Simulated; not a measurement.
# AsH₂+ (singlet): one geometry, many settings at angle H2–As1–H3 = 91.0°

Aim: run AsH₂+ (singlet) at one geometry under a spread of methods and options, and see what each costs and gives.

The runs use an electronic-structure code, Gaussian basis; the settings change from run to run.

11 further runs of the same task are left out: 8 that didn't finish, 3 set aside as unsound or not needed.

## (1) The geometry

The geometry derives from a PBE0/def2-TZVP stationary point (not a proven minimum). One angle is set to the value named; bond lengths are kept. No spin-orbit coupling is included. The filled d shell of As may be among the frozen orbitals whatever the setting's name suggests; the logs give the count.

3 atoms, charge 1, spin multiplicity 1.

Atoms are counted from 1 here; the program's logs count them from 0.

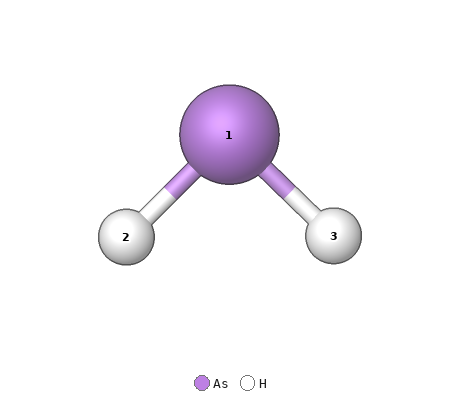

The geometry (arsenic purple, hydrogen white); atoms are numbered from 1 in the order of the file.

## (2) BCCD(T)/6-31G

File in.yaml:

```yaml
crystal:
  periodic: [false, false, false]
  atoms:
    - {symbol: As, position_ang: [0.000000, -0.028106, 0.000000]}
    - {symbol: H, position_ang: [0.000000, 1.044592, -1.090900]}
    - {symbol: H, position_ang: [0.000000, 1.044590, 1.090902]}
basis:
  gaussian: {orbitals: 6-31G}
total_charge: 1
magnetization: {spin_polarized: true, initial_magnetization: 0}
hamiltonian: {xc: {name: PBE}, pseudopotentials: {relativity: none}}
correlation: {method: bccd_t, electrons: outside_noble_gas, diis_vectors: 12}
output: {forces: true}
```

Command:

```bash
> dft run in.yaml --threads 1 --pin off --events-out ev --progress --plain --max-ram 2393MiB
```

Output:

```text
Functional definition: PBE
  name "PBE"
  cite "Perdew, Burke & Ernzerhof, Phys. Rev. Lett. 77, 3865 (1996) doi:10.1103/PhysRevLett.77.3865"
  parent pbe
  parameter kappa = 0.804
  parameter beta = 0.06672455060314922
  exchange = pbe_x(kappa = kappa, mu = beta*pi^2/3)
  correlation = pbe_c(beta = beta)
314 factors; integrals over basis functions are off by at most 5.3e-4 eV
mean field evaluation 1: about -60843.6805 eV, gradient 6.5e0 eV
mean field evaluation 2: about -60843.6692 eV, gradient 6.5e0 eV
mean field evaluation 4: about -60843.9871 eV, gradient 1.4e0 eV
mean field evaluation 8: about -60843.9894 eV, gradient 1.6e-3 eV
mean field evaluation 16: about -60843.8508 eV, gradient 1.0e0 eV
mean field -60843.98936443 eV, -2235.9753676057 hartree, gradient 1.9e-6 eV, S^2 0.000000; 2 other end points of the search recorded, 0 dependent functions left out
14 core orbitals not correlated: weight in the atoms' cores, before any rotation towards them, 0.999 or more for the frozen orbitals, at most 0.000 for the correlated occupied ones
reference -60807.51201475 eV, -2234.6348497301 hartree; 3, 3 occupied and 16, 16 virtual orbitals, 314 factors
second order -1.40498530 eV of doubles, -0.16438844 eV of singles
cycle   1  -1.89293543 eV  change   -3.3e-1 eV  update   5.2e-2
cycle   2  -2.06927905 eV  change   -1.8e-1 eV  update   2.2e-2
cycle   3  -2.07809277 eV  change   -8.8e-3 eV  update   5.7e-3
cycle   4  -2.07950925 eV  change   -1.4e-3 eV  update   2.2e-3
cycle   5  -2.07911225 eV  change    4.0e-4 eV  update   7.9e-4
cycle   6  -2.07897771 eV  change    1.3e-4 eV  update   2.0e-4
cycle   7  -2.07898714 eV  change   -9.4e-6 eV  update   5.6e-5
cycle   8  -2.07897118 eV  change    1.6e-5 eV  update   1.1e-5
cycle   9  -2.07897125 eV  change   -6.8e-8 eV  update   2.3e-6
cycle  10  -2.07897147 eV  change   -2.2e-7 eV  update   4.5e-7
cycle  11  -2.07897129 eV  change    1.8e-7 eV  update   9.5e-8
perturbative correction -0.01444411 eV, -0.0005308113 hartree
the calculation of the forces begins
Total energy: -60809.60543015 eV, -2234.7117813272 hartree
Atom 0 at     0.000000    -0.028106     0.000000 Å, force    -0.000000    -0.492105    -0.000000 eV/Å
Atom 1 at     0.000000     1.044592    -1.090900 Å, force     0.000000     0.246053    -0.380023 eV/Å
Atom 2 at     0.000000     1.044590     1.090902 Å, force    -0.000000     0.246052     0.380024 eV/Å
Dipole moment:     0.000000     0.226417     0.000000 e Å
```

Run time: 2 s. Hardware: 1 thread of Arm Neoverse V1, shared host.

From the report: ⟨S²⟩ of the determinant 0.000 (pure singlet: 0.00); correlation -2.0934 eV; largest double amplitude 0.09.

## (3) CASSCF(2,4)/cc-pVDZ

File in.yaml:

```yaml
crystal:
  periodic: [false, false, false]
  atoms:
    - {symbol: As, position_ang: [0.000000, -0.028106, 0.000000]}
    - {symbol: H, position_ang: [0.000000, 1.044592, -1.090900]}
    - {symbol: H, position_ang: [0.000000, 1.044590, 1.090902]}
basis:
  gaussian: {orbitals: cc-pVDZ}
total_charge: 1
correlation: {active_space: {window: {electrons: 2, orbitals: 4}, states: [{multiplicity: 1, weights: [1, 1, 0.5, 0.5]}, {multiplicity: 3, weights: [1]}], root: 2}}
output: {forces: true}
```

The command is unchanged.

Output:

```text
Functional definition: HF
  name "HF"
  cite "Fock, Z. Phys. 61, 126 (1930) doi:10.1007/BF01340294"
  parent pbe
  exchange = exact_x
  correlation = 0
713 factors; integrals over basis functions are off by at most 2.3e-7 eV
mean field evaluation 1: about -60816.7512 eV, gradient 6.8e0 eV
mean field evaluation 2: about -60816.7601 eV, gradient 6.8e0 eV
mean field evaluation 4: about -60816.9626 eV, gradient 2.6e-1 eV
mean field evaluation 8: about -60816.9631 eV, gradient 4.2e-4 eV
mean field -60816.96306561 eV, -2234.9821694431 hartree, gradient 3.2e-6 eV, S^2 0.000000; 0 other end points of the search recorded, 0 dependent functions left out
reference -60816.96306561 eV, -2234.9821694431 hartree; 17, 17 occupied and 20, 20 virtual orbitals, 713 factors
state -60817.26322634 eV, -2234.9932001463 hartree
state -60814.20054441 eV, -2234.8806486616 hartree
state -60810.43139371 eV, -2234.7421349279 hartree
state -60806.88878756 eV, -2234.6119465534 hartree
state -60815.88281400 eV, -2234.9424709286 hartree
the calculation of the forces begins
Total energy: -60810.43139371 eV, -2234.7421349279 hartree
Atom 0 at     0.000000    -0.028106     0.000000 Å, force    -0.000000     4.167097     0.000004 eV/Å
Atom 1 at     0.000000     1.044592    -1.090900 Å, force     0.000000    -2.083546    -2.075005 eV/Å
Atom 2 at     0.000000     1.044590     1.090902 Å, force     0.000000    -2.083550     2.075001 eV/Å
Dipole moment:     0.000000     0.088155     0.000000 e Å
```

It took 1.8 s on 1 thread of Arm Neoverse V1, shared host.

From the report: 16 determinants; active occupations (of the averaged states) 1.12, 0.75, 0.13, 0.01.

## (4) MP2 on RHF/cc-pVDZ

File in.yaml:

```yaml
crystal:
  periodic: [false, false, false]
  atoms:
    - {symbol: As, position_ang: [0.000000, -0.028106, 0.000000]}
    - {symbol: H, position_ang: [0.000000, 1.044592, -1.090900]}
    - {symbol: H, position_ang: [0.000000, 1.044590, 1.090902]}
basis:
  gaussian: {orbitals: cc-pVDZ, fitting: {mean_field: def2-universal-jkfit}}
total_charge: 1
magnetization: {spin_polarized: false}
correlation: {method: mp2, electrons: valence}
scf: {lower_state_search: off}
output: {forces: true}
```

Same command.

Output:

```text
Functional definition: HF
  name "HF"
  cite "Fock, Z. Phys. 61, 126 (1930) doi:10.1007/BF01340294"
  parent pbe
  exchange = exact_x
  correlation = 0
these checks for a lower state are left out or cut short: starts, cluster_reference, orbital_swaps, neighbouring_geometries, increment
302 factors; integrals over basis functions are off by at most 4.0e-1 eV
mean field evaluation 1: about -60816.7600 eV, gradient 6.8e0 eV
mean field evaluation 2: about -60816.9465 eV, gradient 1.6e0 eV
mean field evaluation 4: about -60816.9620 eV, gradient 5.2e-2 eV
mean field -60816.96201518 eV, -2234.9821308404 hartree, gradient 5.0e-7 eV, S^2 0.000000; 0 other end points of the search recorded, 0 dependent functions left out; unrestricted orbitals would lower it
9 core orbitals not correlated: weight in the atoms' cores, before any rotation towards them, 1.000 or more for the frozen orbitals, at most 0.000 for the correlated occupied ones
reference -60816.96201518 eV, -2234.9821308404 hartree; 8, 8 occupied and 20, 20 virtual orbitals, 302 factors
second order -2.85739190 eV of doubles, -0.00000000 eV of singles
the calculation of the forces begins
mean field evaluation 8: about -60816.9620 eV, gradient 5.0e-7 eV
Total energy: -60819.81940708 eV, -2235.0871380559 hartree
Atom 0 at     0.000000    -0.028106     0.000000 Å, force     0.000000     0.319974     0.000000 eV/Å
Atom 1 at     0.000000     1.044592    -1.090900 Å, force     0.000000    -0.159987     0.090077 eV/Å
Atom 2 at     0.000000     1.044590     1.090902 Å, force    -0.000000    -0.159987    -0.090078 eV/Å
Dipole moment:    -0.000000     0.211740     0.000000 e Å
Checks for a lower state left out: starts, cluster_reference, orbital_swaps, neighbouring_geometries, increment
```

Wall time 0.21 s (1 thread of Arm Neoverse V1, shared host).

## (5) CCSD on RHF/cc-pVTZ

File in.yaml:

```yaml
crystal:
  periodic: [false, false, false]
  atoms:
    - {symbol: As, position_ang: [0.000000, -0.028106, 0.000000]}
    - {symbol: H, position_ang: [0.000000, 1.044592, -1.090900]}
    - {symbol: H, position_ang: [0.000000, 1.044590, 1.090902]}
basis:
  gaussian: {orbitals: cc-pVTZ, point_charges: [{charge: 1.00, position_ang: [4.278, -0.843, -0.493]}]}
total_charge: 1
magnetization: {spin_polarized: false}
correlation: {method: ccsd, electrons: outside_noble_gas}
output: {forces: true}
```

Launched as before.

Output:

```text
Functional definition: HF
  name "HF"
  cite "Fock, Z. Phys. 61, 126 (1930) doi:10.1007/BF01340294"
  parent pbe
  exchange = exact_x
  correlation = 0
435 factors; integrals over basis functions are off by at most 9.4e-4 eV
mean field evaluation 1: about -60815.3821 eV, gradient 8.7e0 eV
mean field evaluation 2: about -60815.4179 eV, gradient 8.8e0 eV
mean field evaluation 4: about -60815.6984 eV, gradient 9.2e-1 eV
mean field evaluation 8: about -60815.7022 eV, gradient 1.4e-3 eV
mean field evaluation 16: about -60815.6977 eV, gradient 1.1e0 eV
mean field -60815.70223821 eV, -2234.9358348908 hartree, gradient 1.3e-6 eV, S^2 0.000000; 0 other end points of the search recorded, 0 dependent functions left out; unrestricted orbitals would lower it
14 core orbitals not correlated: weight in the atoms' cores, before any rotation towards them, 1.000 or more for the frozen orbitals, at most 0.000 for the correlated occupied ones
reference -60815.70223821 eV, -2234.9358348908 hartree; 3, 3 occupied and 54, 54 virtual orbitals, 435 factors
second order -3.03411459 eV of doubles, -0.00000000 eV of singles
cycle   1  -3.52056779 eV  change   -4.9e-1 eV  update   5.7e-2
cycle   2  -3.73713095 eV  change   -2.2e-1 eV  update   2.4e-2
cycle   3  -3.74673893 eV  change   -9.6e-3 eV  update   7.3e-3
cycle   4  -3.74790026 eV  change   -1.2e-3 eV  update   2.7e-3
cycle   5  -3.74767234 eV  change    2.3e-4 eV  update   1.1e-3
cycle   6  -3.74770793 eV  change   -3.6e-5 eV  update   3.3e-4
cycle   7  -3.74782955 eV  change   -1.2e-4 eV  update   1.1e-4
cycle   8  -3.74781640 eV  change    1.3e-5 eV  update   4.1e-5
cycle   9  -3.74780232 eV  change    1.4e-5 eV  update   2.0e-5
cycle  10  -3.74781249 eV  change   -1.0e-5 eV  update   1.2e-5
cycle  11  -3.74780988 eV  change    2.6e-6 eV  update   5.7e-6
cycle  12  -3.74780915 eV  change    7.2e-7 eV  update   1.3e-6
the calculation of the forces begins
Total energy: -60819.45004737 eV, -2235.0735643369 hartree
Atom 0 at     0.000000    -0.028106     0.000000 Å, force    -0.465278     0.327816     0.088320 eV/Å
Atom 1 at     0.000000     1.044592    -1.090900 Å, force    -0.107175    -0.055244    -0.027541 eV/Å
Atom 2 at     0.000000     1.044590     1.090902 Å, force    -0.131162    -0.078781     0.026423 eV/Å
Dipole moment:    -0.127335     0.227249     0.017948 e Å
```

Wall time 2 s (1 thread of Arm Neoverse V1, shared host).

From the report: correlation -3.7478 eV; T1 0.012; largest double amplitude 0.09.

## (6) BCCD on UHF/pcseg-2

File in.yaml:

```yaml
crystal:
  periodic: [false, false, false]
  atoms:
    - {symbol: As, position_ang: [0.000000, -0.028106, 0.000000]}
    - {symbol: H, position_ang: [0.000000, 1.044592, -1.090900]}
    - {symbol: H, position_ang: [0.000000, 1.044590, 1.090902]}
basis:
  gaussian: {orbitals: pcseg-2}
total_charge: 1
magnetization: {spin_polarized: true, initial_magnetization: 0}
correlation: {method: bccd, electrons: outside_noble_gas}
output: {forces: true}
```

The command is unchanged.

Output:

```text
Functional definition: HF
  name "HF"
  cite "Fock, Z. Phys. 61, 126 (1930) doi:10.1007/BF01340294"
  parent pbe
  exchange = exact_x
  correlation = 0
445 factors; integrals over basis functions are off by at most 1.0e-3 eV
mean field evaluation 1: about -60817.9506 eV, gradient 6.1e0 eV
mean field evaluation 2: about -60817.9483 eV, gradient 6.1e0 eV
mean field evaluation 4: about -60818.2327 eV, gradient 6.4e-1 eV
mean field evaluation 8: about -60818.2360 eV, gradient 2.9e-4 eV
mean field evaluation 16: about -60818.2783 eV, gradient 8.4e-3 eV
mean field evaluation 32: about -60818.2360 eV, gradient 1.3e-5 eV
mean field evaluation 64: about -60816.6750 eV, gradient 2.4e-4 eV
mean field evaluation 96: about -60816.6750 eV, gradient 4.3e-3 eV
mean field evaluation 128: about -60816.6750 eV, gradient 2.4e-4 eV
mean field -60818.27832468 eV, -2235.0305043225 hartree, gradient 3.0e-6 eV, S^2 0.267416; 6 other end points of the search recorded, 0 dependent functions left out
determinant -60818.27832468 eV, -2235.0305043225 hartree, with singles and doubles -60821.99972359 eV, -2235.1672632099 hartree
determinant -60816.67500930 eV, -2234.9715835687 hartree, with singles and doubles -60820.10843739 eV, -2235.0977597238 hartree
14 core orbitals not correlated: weight in the atoms' cores, before any rotation towards them, 1.000 or more for the frozen orbitals, at most 0.000 for the correlated occupied ones
reference -60818.27832468 eV, -2235.0305043225 hartree; 3, 3 occupied and 54, 54 virtual orbitals, 445 factors
second order -2.82534398 eV of doubles, -0.00000000 eV of singles
cycle   1  -3.69155155 eV  change   -2.5e-1 eV  update   3.2e-2
cycle   2  -3.67480411 eV  change    1.7e-2 eV  update   1.2e-2
cycle   3  -3.66273295 eV  change    1.2e-2 eV  update   8.2e-3
cycle   4  -3.66149622 eV  change    1.2e-3 eV  update   5.5e-3
cycle   5  -3.66219477 eV  change   -7.0e-4 eV  update   3.9e-3
cycle   6  -3.66325992 eV  change   -1.1e-3 eV  update   2.6e-3
cycle   7  -3.66324091 eV  change    1.9e-5 eV  update   1.1e-3
cycle   8  -3.66313033 eV  change    1.1e-4 eV  update   3.5e-4
cycle   9  -3.66317029 eV  change   -4.0e-5 eV  update   1.1e-4
cycle  10  -3.66316913 eV  change    1.2e-6 eV  update   3.5e-5
cycle  11  -3.66316533 eV  change    3.8e-6 eV  update   1.7e-5
cycle  12  -3.66316869 eV  change   -3.4e-6 eV  update   1.1e-5
cycle  13  -3.66316955 eV  change   -8.6e-7 eV  update   5.4e-6
cycle  14  -3.66316727 eV  change    2.3e-6 eV  update   1.9e-6
cycle  15  -3.66316706 eV  change    2.1e-7 eV  update   5.3e-7
the calculation of the forces begins
Total energy: -60821.94149174 eV, -2235.1651232290 hartree
Atom 0 at     0.000000    -0.028106     0.000000 Å, force    -0.000000     0.167112     0.000000 eV/Å
Atom 1 at     0.000000     1.044592    -1.090900 Å, force     0.000000    -0.083556     0.017515 eV/Å
Atom 2 at     0.000000     1.044590     1.090902 Å, force     0.000000    -0.083556    -0.017515 eV/Å
Dipole moment:     0.000000     0.185872     0.000000 e Å
```

It took 8 s on 1 thread of Arm Neoverse V1, shared host; peak memory 0.29 GiB.

From the report: ⟨S²⟩ of the determinant 0.267 (pure singlet: 0.00); correlation -3.6632 eV; largest double amplitude 0.09.

## (7) The runs in one table

```tsv
level	correlated	functions	energy (eV)	time
BCCD(T)/6-31G (on PBE orbitals)	outside noble gas	33	-60809.6054	2 s
CASSCF(2,4)/cc-pVDZ (excited root 2 of an average)		37	-60810.4314	1.8 s
MP2 on RHF/cc-pVDZ	valence	37	-60819.8194	0.21 s
CCSD on RHF/cc-pVTZ (beside a point charge)	outside noble gas	71	-60819.4500	2 s
BCCD on UHF/pcseg-2	outside noble gas	71	-60821.9415	8 s
```

## (8) Results

```
quantity                       value
    runs                           5
quickest  MP2 on RHF/cc-pVDZ, 0.21 s
 slowest    BCCD on UHF/pcseg-2, 8 s
```

Total energies in different bases, with other cores or another treatment of relativity can't be set against each other. BCCD on UHF/pcseg-2 took 38 times as long as MP2 on RHF/cc-pVDZ; the jobs differ in more than the method.
